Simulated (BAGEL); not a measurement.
# HCN (hydrogen cyanide) at HF/3-21G (density fitting with qzvpp-jkfit)

Aim: the vertical singlet–triplet gap of HCN (hydrogen cyanide) at HF/3-21G (density fitting with qzvpp-jkfit), from 2 runs. 

Program for the calculation: BAGEL 1.2.2.

3 further runs of the same task are left out: 3 set aside as unsound or not needed.

**Measured values to compare with.**

From NIST CCCBDB, for the gas: dipole moment 2.98 D.

The runs below are set against these values where they give the same quantity.

### 1 The structure to begin with

The species is HCN (3 atoms), meant as a singlet with charge 0. SMILES: `C#N`. Geometry: relaxed at PBE0-D4/def2-TZVP.

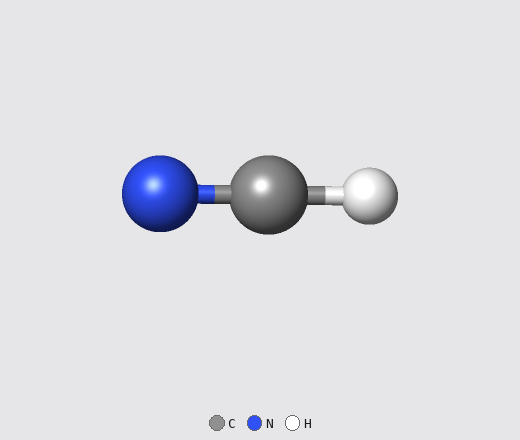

Viewed from a chosen angle; carbon grey, nitrogen blue, hydrogen white.

### 2 A single-point energy at HF/3-21G (density fitting with qzvpp-jkfit)

The input, job.json:

```json
{ "bagel" : [

{
  "title" : "molecule",
  "basis" : "3-21g",
  "df_basis" : "qzvpp-jkfit",
  "angstrom" : true,
  "geometry" : [
    { "atom" : "C", "xyz" : [   -0.005600,   -0.024400,   -0.005600 ] },
    { "atom" : "N", "xyz" : [    0.252000,    1.061000,    0.255200 ] },
    { "atom" : "H", "xyz" : [   -0.246400,   -1.036600,   -0.249500 ] }
  ]
},
{ "title" : "hf" },
{ "title" : "print", "file" : "orbitals.molden", "orbitals" : true }

]}
```

Launch:

```sh
$ BAGEL_NUM_THREADS=1 BAGEL job.json > job.out
```

Standard output:

```text
* using 1 threads per process

  ===============================================================
  ===============================================================

  *** Geometry ***

  { "atom" : "C", "xyz" : [     -0.010582,     -0.046109,     -0.010582 ] },
  { "atom" : "N", "xyz" : [      0.476211,      2.004999,      0.482258 ] },
  { "atom" : "H", "xyz" : [     -0.465629,     -1.958890,     -0.471487 ] },

  Number of auxiliary basis functions:      170

  Since a DF basis is specified, we compute 2- and 3-index integrals:
    o Being stored without compression. Storage requirement is 0.001 GB

  Number of basis functions:       20
  Number of electrons      :       14

    * METHOD: MOLECULE                             0.02

  *** RHF ***

  === Nuclear Repulsion ===
    24.0441685740

      * DIIS with orbital gradients will be used.

  === RHF iteration (3-21g) ===
      0        -92.25396971          0.05651122           0.00
      1        -92.28305592          0.05193600           0.00
      2        -92.35252552          0.00394305           0.00
      3        -92.35350969          0.00095780           0.00
      4        -92.35358359          0.00024581           0.00
      5        -92.35358905          0.00003724           0.00
      6        -92.35358911          0.00000672           0.00
      7        -92.35358912          0.00000038           0.00
      8        -92.35358912          0.00000015           0.00
      9        -92.35358912          0.00000003           0.00
     10        -92.35358912          0.00000000           0.00
    * SCF iteration converged.

    * Permanent dipole moment:
           (    0.271963,     1.144483,     0.275406) a.u.

    * METHOD: HF                                   0.04

    * METHOD: PRINT                                0.00

  ===============================================================
```

Wall time 0.2 s (1 thread of Arm Neoverse V2, shared host).

### 3 The triplet

The input, input.json:

```json
{ "bagel": [

{
  "title": "molecule",
  "basis": "3-21g",
  "df_basis": "qzvpp-jkfit",
  "angstrom": true,
  "geometry": [
    { "atom": "C", "xyz": [   -0.005600,   -0.024400,   -0.005600 ] },
    { "atom": "N", "xyz": [    0.252000,    1.061000,    0.255200 ] },
    { "atom": "H", "xyz": [   -0.246400,   -1.036600,   -0.249500 ] }
  ]
},
{ "title": "uhf", "nopen": 2 },
{ "title": "print", "file": "orbitals.molden", "orbitals": true }

]}
```

Launch:

```sh
$ BAGEL_NUM_THREADS=1 BAGEL input.json > input.out
```

Standard output:

```text
* using 1 threads per process

  ===============================================================
  ===============================================================

  *** Geometry ***

  { "atom" : "C", "xyz" : [     -0.010582,     -0.046109,     -0.010582 ] },
  { "atom" : "N", "xyz" : [      0.476211,      2.004999,      0.482258 ] },
  { "atom" : "H", "xyz" : [     -0.465629,     -1.958890,     -0.471487 ] },

  Number of auxiliary basis functions:      170

  Since a DF basis is specified, we compute 2- and 3-index integrals:
    o Being stored without compression. Storage requirement is 0.001 GB

  Number of basis functions:       20
  Number of electrons      :       14

    * METHOD: MOLECULE                             0.02

  *** Open-shell HF ***

  === Nuclear Repulsion ===
    24.0441685740

      * DIIS with orbital gradients will be used.

  === UHF iteration (3-21g) ===
      0        -92.09021666          0.06134240           0.00
      1        -92.12786853          0.02689481           0.00
      2        -92.13401224          0.01247239           0.00
      3        -92.13557940          0.00251475           0.00
      4        -92.13586086          0.00044599           0.00
      5        -92.13588828          0.00004148           0.00
      6        -92.13589051          0.00001534           0.00
      7        -92.13589143          0.00000975           0.00
      8        -92.13589197          0.00000745           0.00
      9        -92.13589253          0.00000444           0.00
     10        -92.13589273          0.00000331           0.00
     11        -92.13589290          0.00000143           0.00
     12        -92.13589292          0.00000056           0.00
     13        -92.13589293          0.00000012           0.00
     14        -92.13589293          0.00000006           0.00
     15        -92.13589293          0.00000005           0.00
     16        -92.13589293          0.00000004           0.00
     17        -92.13589293          0.00000002           0.00
     18        -92.13589293          0.00000001           0.00
     19        -92.13589293          0.00000000           0.00
    * SCF iteration converged.

    * S^2 (UHF) is 2.0115

    * Permanent dipole moment:
           (    0.235418,     0.990327,     0.238415) a.u.

    * METHOD: UHF                                  0.06

    * METHOD: PRINT                                0.00

  ===============================================================
```

Run time: 0.24 s. Hardware: 1 thread of Arm Neoverse V2, shared host.

### 4 What came out

At HF/3-21G (density fitting with qzvpp-jkfit):

```
                                        quantity         value
                           singlet: total energy  -92.35359 Eh
                          singlet: dipole moment        3.07 D
                            singlet: HOMO energy     -13.51 eV
                            singlet: LUMO energy       5.73 eV
                          singlet: HOMO–LUMO gap      19.25 eV
                           triplet: total energy  -92.13589 Eh
                          triplet: dipole moment        2.66 D
                                   triplet: ⟨S²⟩         2.011
vertical energy of the triplet above the singlet      5.924 eV
```

What this shows: At this shape the triplet lies 5.92 eV (572 kJ/mol) above the singlet. At HF/3-21G: The measured dipole moment is 2.98 D (NIST CCCBDB); the computed value is 0.09 D (3 %) too high.
